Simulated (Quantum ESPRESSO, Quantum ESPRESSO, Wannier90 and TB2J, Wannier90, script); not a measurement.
**V3Au: a test of exchange couplings that could not be completed**

Aim: exchange couplings of V3Au from a Wannier model, and a test of them on the energies of other orders.

Main program and level: Quantum ESPRESSO, Wannier90 and TB2J; PBE, plane waves, collinear spins.

**1. The structure**

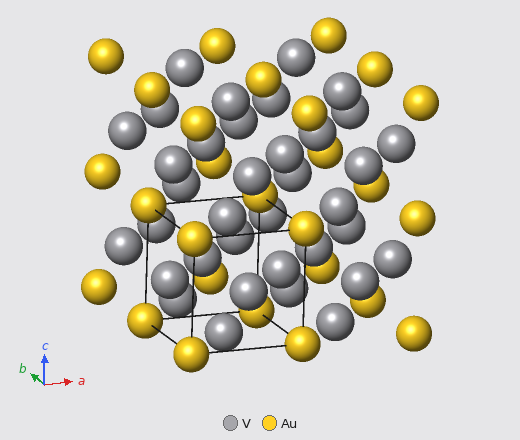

Start, viewed slightly off an axis; vanadium grey, gold yellow. 2×2×2 cells are drawn. Some periodic images of atoms are drawn too.

The cell is taken from the Crystallography Open Database. 

**2. The magnetic state**

Isotropic couplings come from the two spin channels of a collinear state, so this run has no spin–orbit coupling. It also sets the energy scale for the windows.

Starting order: parallel moments.

File scf.in:

```
&control
  calculation = 'scf', prefix = 'w', outdir = './tmp', pseudo_dir = './pseudo'
/
&system
  ibrav = 0, nat = 4, ntyp = 2
  ecutwfc = 71
  occupations = 'smearing', smearing = 'fd', degauss = 0.003675
  nbnd = 55
  nspin = 2
  starting_magnetization(1) = 0.173
/
&electrons
  conv_thr = 1e-09, mixing_beta = 0.4, mixing_mode = 'plain', electron_maxstep = 100
/
CELL_PARAMETERS angstrom
 3.96400000 0.00000000 0.00000000
 0.00000000 3.96400000 0.00000000
 0.00000000 0.00000000 3.96400000
ATOMIC_SPECIES
 V 1.0 V.upf
 Au 1.0 Au.upf
ATOMIC_POSITIONS crystal
 V 0.00000000 0.50000000 0.50000000
 V 0.50000000 0.00000000 0.50000000
 V 0.50000000 0.50000000 0.00000000
 Au 0.00000000 0.00000000 0.00000000
K_POINTS automatic
 5 5 5 0 0 0
```

On the command line:

```sh
> OMP_NUM_THREADS=1 mpirun -n 4 pw.x -nk 4 -in scf.in > scf.out
```

Output:

```text
[excerpt: banner, timings and solver notes left out]
Program PWSCF v.7.5 starts
     bravais-lattice index     =            0
     lattice parameter (alat)  =       7.4909  a.u.
     unit-cell volume          =     420.3369 (a.u.)^3
     number of atoms/cell      =            4
     number of atomic types    =            2
     number of electrons       =        58.00
     number of Kohn-Sham states=           55
     kinetic-energy cutoff     =      71.0000  Ry
     charge density cutoff     =     284.0000  Ry
     scf convergence threshold =      1.0E-09
     mixing beta               =       0.4000
     number of iterations used =            8  plain     mixing
     Exchange-correlation= PBE
                           (   1   4   3   4   0   0   0)
     celldm(1)=   7.490874  celldm(2)=   0.000000  celldm(3)=   0.000000
     celldm(4)=   0.000000  celldm(5)=   0.000000  celldm(6)=   0.000000
     crystal axes: (cart. coord. in units of alat)
               a(1) = (   1.000000   0.000000   0.000000 )
               a(2) = (   0.000000   1.000000   0.000000 )
               a(3) = (   0.000000   0.000000   1.000000 )
     reciprocal axes: (cart. coord. in units 2 pi/alat)
               b(1) = (  1.000000  0.000000  0.000000 )
               b(2) = (  0.000000  1.000000  0.000000 )
               b(3) = (  0.000000  0.000000  1.000000 )
     PseudoPot. # 1 for V  read from file:
     ./pseudo/V.upf
     Pseudo is Norm-conserving + core correction, Zval = 13.0
     Generated using ONCVPSP code by D. R. Hamann
     PseudoPot. # 2 for Au read from file:
     ./pseudo/Au.upf
     Pseudo is Norm-conserving + core correction, Zval = 19.0
     Generated using ONCVPSP code by D. R. Hamann
     atomic species   valence    mass     pseudopotential
     V                13.00     1.00000     V ( 1.00)
     Au               19.00     1.00000     Au( 1.00)
     Starting magnetic structure
     atomic species   magnetization
     V               0.173
     Au              0.000
     48 Sym. Ops., with inversion, found
   Cartesian axes
     site n.     atom                  positions (alat units)
         1        V      tau(   1) = (   0.0000000   0.5000000   0.5000000  )
         2        V      tau(   2) = (   0.5000000   0.0000000   0.5000000  )
         3        V      tau(   3) = (   0.5000000   0.5000000   0.0000000  )
[... cut ...]
    15.1526  15.8745  15.9365  16.4982  16.7331  16.9147  17.0383  17.9992
    18.1768  18.3832  18.4773  18.7535  18.9618  19.4187  21.7782  21.8056
    23.2825  24.6307  27.4683  28.9154  29.4030  29.5690  30.4043  30.7103
    32.0736  32.7780  33.5474  35.1892  35.5369  36.4992  36.5138
          k = 0.2000 0.4000 0.4000 (  4248 PWs)   bands (ev):
   -89.8339 -47.2875 -47.2705 -47.2633 -41.1240 -41.1239 -41.1232 -21.3051
   -21.2793 -21.2296 -21.2116 -21.0659 -21.0500 -20.9915 -20.9549 -20.8955
    11.0302  11.1905  11.3374  11.6013  12.0511  12.1256  14.1120  14.7186
    15.4745  15.8350  16.0644  16.3085  16.3197  16.8988  17.0195  17.5386
    18.2251  18.3617  18.4586  18.8926  19.1642  19.4106  20.3273  20.9959
    23.2940  25.3114  25.8882  27.3876  29.9296  31.2951  31.3433  32.2943
    33.0205  33.1154  34.2740  34.3416  35.4511  36.4431  36.6190
          k = 0.4000 0.4000 0.4000 (  4260 PWs)   bands (ev):
   -89.8339 -47.2800 -47.2703 -47.2703 -41.1244 -41.1244 -41.1241 -21.3512
   -21.2853 -21.2847 -21.2847 -20.9954 -20.9954 -20.9878 -20.8992 -20.8992
    10.9611  11.0137  11.0137  11.7942  12.0740  12.0740  14.8763  15.6085
    15.6085  16.0997  16.2815  16.2815  16.6826  16.8923  16.8923  17.1096
    18.5441  18.5441  18.6730  18.6730  19.2591  19.5319  19.7860  19.7860
    22.1446  24.5512  24.5512  25.5250  32.0115  32.0115  32.2813  32.4090
    34.7062  34.9194  35.3429  35.3429  35.4403  35.4403  37.0716
     the Fermi energy is    16.5697 ev
!    total energy              =    -739.22426172 Ry
     estimated scf accuracy    <          4.5E-10 Ry
     smearing contrib. (-TS)   =      -0.00367601 Ry
     internal energy E=F+TS    =    -739.22058571 Ry
     The total energy is F=E-TS. E is the sum of the following terms:
     one-electron contribution =    -243.25941776 Ry
     hartree contribution      =     147.40582147 Ry
     xc contribution           =    -120.49772640 Ry
     ewald contribution        =    -522.86926302 Ry
     total magnetization       =     1.77 Bohr mag/cell
     absolute magnetization    =     1.79 Bohr mag/cell
     convergence has been achieved in  17 iterations
     XML data file, charge density, pseudopotentials, collected wavefunctions
     Called by init_run:
     Called by electrons:
     Called by c_bands:
     Called by *egterg:
     Called by h_psi:
                                        0.00s GPU  (     267 calls)
     General routines
     Parallel routines
=------------------------------------------------------------------------------=
   JOB DONE.
=------------------------------------------------------------------------------=
=------------------------------------------------------------------------------=
   JOB DONE.
=------------------------------------------------------------------------------=
```

Elapsed: 30 s, on 4 MPI ranks of Arm Neoverse V2, shared host; 2 min of CPU time.

Numbers from this step:

* Fermi energy: 16.57 eV
* magnetization: 1.77 μB
* absolute magnetization: 1.79 μB

Spin moment in the sphere by atom:

```tsv
atom	spin moment in the sphere (μB)
V1	0.515
V2	0.515
V3	0.515
Au4	0.037
```

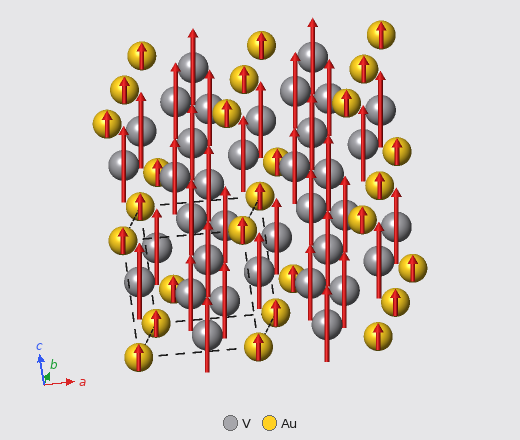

Spin moment in the sphere as arrows, the longest 0.515 μB. Up and down stand for the sign. Arrows give size and sign along the axis of quantisation, drawn up and down the page. Each arrow also spans its atom, so small moments look longer than they are. 2×2×2 cells are drawn. Some periodic images of atoms are drawn too.

The largest moment ends at 0.51 μB, far under the largest typed one.

**3. States on the Wannier mesh**

This interface needs every point of a uniform mesh, without symmetry, and many empty states for the outer window.

File nscf.in:

```
&control
  calculation = 'nscf', prefix = 'w', outdir = './tmp', pseudo_dir = './pseudo', verbosity = 'low'
/
&system
  ibrav = 0, nat = 4, ntyp = 2
  ecutwfc = 71
  occupations = 'smearing', smearing = 'fd', degauss = 0.003675
  nbnd = 90
  nspin = 2
  starting_magnetization(1) = 0.173
  nosym = .true., noinv = .true.
/
&electrons
  conv_thr = 1e-09, mixing_beta = 0.4, mixing_mode = 'plain', electron_maxstep = 100, diago_full_acc = .true.
/
CELL_PARAMETERS angstrom
 3.96400000 0.00000000 0.00000000
 0.00000000 3.96400000 0.00000000
 0.00000000 0.00000000 3.96400000
ATOMIC_SPECIES
 V 1.0 V.upf
 Au 1.0 Au.upf
ATOMIC_POSITIONS crystal
 V 0.00000000 0.50000000 0.50000000
 V 0.50000000 0.00000000 0.50000000
 V 0.50000000 0.50000000 0.00000000
 Au 0.00000000 0.00000000 0.00000000
K_POINTS crystal
64
 0.0000000000 0.0000000000 0.0000000000 0.01562500
 0.0000000000 0.0000000000 0.2500000000 0.01562500
 0.0000000000 0.0000000000 0.5000000000 0.01562500
 ... (the rest of the uniform mesh)
```

On the command line:

```sh
> OMP_NUM_THREADS=1 mpirun -n 4 pw.x -nk 4 -in nscf.in > nscf.out
```

Output:

```text
[excerpt: banner, timings and solver notes left out]
[banner, memory and clock lines left out]
     bravais-lattice index     =            0
     lattice parameter (alat)  =       7.4909  a.u.
     unit-cell volume          =     420.3369 (a.u.)^3
     number of atoms/cell      =            4
     number of atomic types    =            2
     number of electrons       =        58.00
     number of Kohn-Sham states=           90
     kinetic-energy cutoff     =      71.0000  Ry
     charge density cutoff     =     284.0000  Ry
[...]
new r_m :   0.2917 (alat units)  2.1849 (a.u.) for type    2
     The potential is recalculated from file :
     ./tmp/w.save/charge-density
     Starting wfcs are   40 randomized atomic wfcs +   50 random wfcs
     Band Structure Calculation
     End of band structure calculation
     Number of k-points >= 100: set verbosity='high' to print the bands.
     the Fermi energy is    16.5568 ev
     (compare with:    16.5697 eV, computed in scf)
     XML data file, pseudopotentials, collected wavefunctions
                                        0.00s GPU  (    1202 calls)
                                        0.00s GPU  (    1202 calls)
```

It took 2.5 min on 4 MPI ranks.

**4. The interface to Wannier90, spin up**

Overlaps and projections are written for Wannier90; the same call with spin_component = 'down' serves the other channel.

File pw2wan.in:

```
&inputpp
  outdir = './tmp', prefix = 'w', seedname = 'w_up'
  write_mmn = .true., write_amn = .true., spin_component = 'up'
/
```

On the command line:

```sh
> OMP_NUM_THREADS=1 mpirun -n 4 pw2wannier90.x -in pw2wan.in > pw2wannier90_up.out
```

Output:

```text
[excerpt: banner, timings and solver notes left out]
[banner, memory and clock lines left out]
     Reading nscf_save data
     ./tmp/w.save/
     IMPORTANT: XC functional enforced from input :
     Exchange-correlation= PBE
                           (   1   4   3   4   0   0   0)
     Any further DFT definition will be discarded
     Please, verify this is what you really want
     Reading collected, re-writing distributed wavefunctions
      Spin CASE ( up )
  Wannier mode is: standalone
  -----------------
  *** Reading nnkp
  -----------------
[...]
[... cut ...]
    0.000000    0.000000    0.000000  2  4  1    1.000000
    0.000000    0.000000    0.000000  2  5  1    1.000000
  Reading data about k-point neighbours
  All neighbours are found
  Opening pp-files
  *** Compute  A projections
  Number of local k points =      128
  AMN calculated
  ---------------
  *** Compute  M
  ---------------
  Number of local k points =      128
  MMN calculated
  *** Orbital terms are not computed
  *** SHC terms are not computed
  ----------------
  *** Write bands
  ----------------
  *** Plot info is not printed
  *** Parity info is not printed
  ------------
  *** Stop pp
  ------------
     Internal routines:
     Internal routines:
```

It took 28 s on 4 MPI ranks; 1.9 min of CPU time.

**5. Another try**

This run tests a mistake that is easy to make.

File w_up.win:

```
num_wann = 36
num_bands = 74
exclude_bands = 1-16
dis_win_max = 59.9
dis_froz_max = 37.45
dis_num_iter = 200
dis_conv_tol = 1e-7
dis_mix_ratio = 0.8
num_iter = 0
conv_tol = 1e-6
conv_window = 4
num_print_cycles = 50
guiding_centres = true
write_hr = true
write_xyz = true
begin projections
f=0.000000,0.500000,0.500000:s;p;d
f=0.500000,0.000000,0.500000:s;p;d
f=0.500000,0.500000,0.000000:s;p;d
f=0.000000,0.000000,0.000000:s;p;d
end projections
begin unit_cell_cart
ang
 3.96400000 0.00000000 0.00000000
 0.00000000 3.96400000 0.00000000
 0.00000000 0.00000000 3.96400000
end unit_cell_cart
begin atoms_frac
V 0.00000000 0.50000000 0.50000000
V 0.50000000 0.00000000 0.50000000
V 0.50000000 0.50000000 0.00000000
Au 0.00000000 0.00000000 0.00000000
end atoms_frac
mp_grid = 4 4 4
begin kpoints
 0.0000000000 0.0000000000 0.0000000000
 0.0000000000 0.0000000000 0.2500000000
 0.0000000000 0.0000000000 0.5000000000
 ... (the rest of the uniform mesh)
end kpoints
```

On the command line:

```sh
> OMP_NUM_THREADS=1 wannier90.x w_up > wannier90_bad.out
```

Output:

```text
[excerpt: banners, tables of k-points and intermediate centres left out]
                                    SYSTEM
                                    ------
                              Lattice Vectors (Ang)
                    a_1     3.964000   0.000000   0.000000
                    a_2     0.000000   3.964000   0.000000
                    a_3     0.000000   0.000000   3.964000
                   Unit Cell Volume:      62.28751  (Ang^3)
                        Reciprocal-Space Vectors (Ang^-1)
                    b_1     1.585062   0.000000   0.000000
[...]
18.78030   19.17100   19.17100   19.17100   24.57115   26.81569   26.81569   28.32329   28.32329   28.32329
  28.51175   28.51175   28.51175   32.76932   34.24303   34.95901   34.95901   34.95901   37.14097   37.14097
  37.26239   37.26239   37.26239   41.90532   43.00209   43.00209   43.00209   47.62098   47.62098   47.62098
  49.55896   49.55896   49.55896   51.84005   51.84005   52.12359   52.12359   52.12359   54.77595   54.77595
  54.77595   55.26959   55.29106   55.29106   55.29106   55.90151   55.90151   55.90151   56.24942   56.24942
  56.24942   59.15242   59.15242
 Exiting.......
 dis_windows: More states in the frozen window than target WFs
 (rank: 0)
```

The run ended with an error.

The program's message: “dis_windows: More states in the frozen window than target WFs”

The fault put into the input: more frozen states than functions.

Every frozen state needs a function of its own, and at some k-point this window holds more states than there are functions. The top of the frozen window has to come down.

**6. Wannier90, spin up**

The subspace is chosen for smoothness across the zone with the frozen states kept; with no localisation steps the functions are the projections of the trial orbitals on that subspace.

Edit w_up.win of step 5 so:

```diff
@@ -4,3 +4,3 @@
 dis_win_max = 59.9
-dis_froz_max = 37.45
+dis_froz_max = 19.57
 dis_num_iter = 200
```

On the command line:

```sh
> OMP_NUM_THREADS=1 mpirun -n 4 wannier90.x w_up > wannier90_up.out
```

Output:

```text
[excerpt: banners, tables of k-points and intermediate centres left out]
                                    SYSTEM
                                    ------
                              Lattice Vectors (Ang)
                    a_1     3.964000   0.000000   0.000000
                    a_2     0.000000   3.964000   0.000000
                    a_3     0.000000   0.000000   3.964000
                   Unit Cell Volume:      62.28751  (Ang^3)
                        Reciprocal-Space Vectors (Ang^-1)
                    b_1     1.585062   0.000000   0.000000
[...]
|    Tag                                                Ncalls|
 |---------------------------------------------------------------------------|
 |kmesh: get                                        :         1|
 |overlap: read                                     :         1|
 |dis: main                                         :         1|
 |wann: main                                        :         1|
 |plot: main                                        :         1|
 *---------------------------------------------------------------------------*
 All done: wannier90 exiting
```

Read from the output:

| Item | Value |
| --- | --- |
| gauge-invariant spread | 25.85 Å² |
| diagonal spread | 0 Å² |
| off-diagonal spread | 19.00 Å² |
| total spread | 44.86 Å² |

Interpolated by postw90 (geninterp) along a path through the zone, the model misses the run's bands near the Fermi energy by 3.9 meV r.m.s. (19 meV at most).

**7. Wannier90, spin down**

w_dn.win is the same file as w_up.win; the overlaps are those of the other spin channel.

On the command line:

```sh
> OMP_NUM_THREADS=1 mpirun -n 4 wannier90.x w_dn > wannier90_dn.out
```

Output:

```text
[excerpt: banners, tables of k-points and intermediate centres left out]
                                    SYSTEM
                                    ------
                              Lattice Vectors (Ang)
                    a_1     3.964000   0.000000   0.000000
                    a_2     0.000000   3.964000   0.000000
                    a_3     0.000000   0.000000   3.964000
                   Unit Cell Volume:      62.28751  (Ang^3)
                        Reciprocal-Space Vectors (Ang^-1)
                    b_1     1.585062   0.000000   0.000000
[...]
|    Tag                                                Ncalls|
 |---------------------------------------------------------------------------|
 |kmesh: get                                        :         1|
 |overlap: read                                     :         1|
 |dis: main                                         :         1|
 |wann: main                                        :         1|
 |plot: main                                        :         1|
 *---------------------------------------------------------------------------*
 All done: wannier90 exiting
```

Read from the output:

| Item | Value |
| --- | --- |
| gauge-invariant spread | 26.01 Å² |
| diagonal spread | 0 Å² |
| off-diagonal spread | 19.17 Å² |
| total spread | 45.18 Å² |

Interpolated by postw90 (geninterp) along a path through the zone, the model misses the run's bands near the Fermi energy by 4.2 meV r.m.s. (24 meV at most).

[end of part 1 of 2]

[Logs and program files are shortened in this print: banners, set-up blocks, solver, clock and traceback lines can be left out without a mark of their own.]

[Logs are printed without paths, hosts, clocks, repeated set-up lines and the standing remarks that a program may print on its own settings, such as how far it seeks lower states.]

[Hosts, paths, dates, database ids (printed as entryN), source tags and the programs' standing remarks are cut or masked in the printed files.]

[Where a cell is said to come from a database of computed structures, the database is the Materials Project.]

[Lattice constants of own cells that a recipe calls measured were typed without a cited source.]
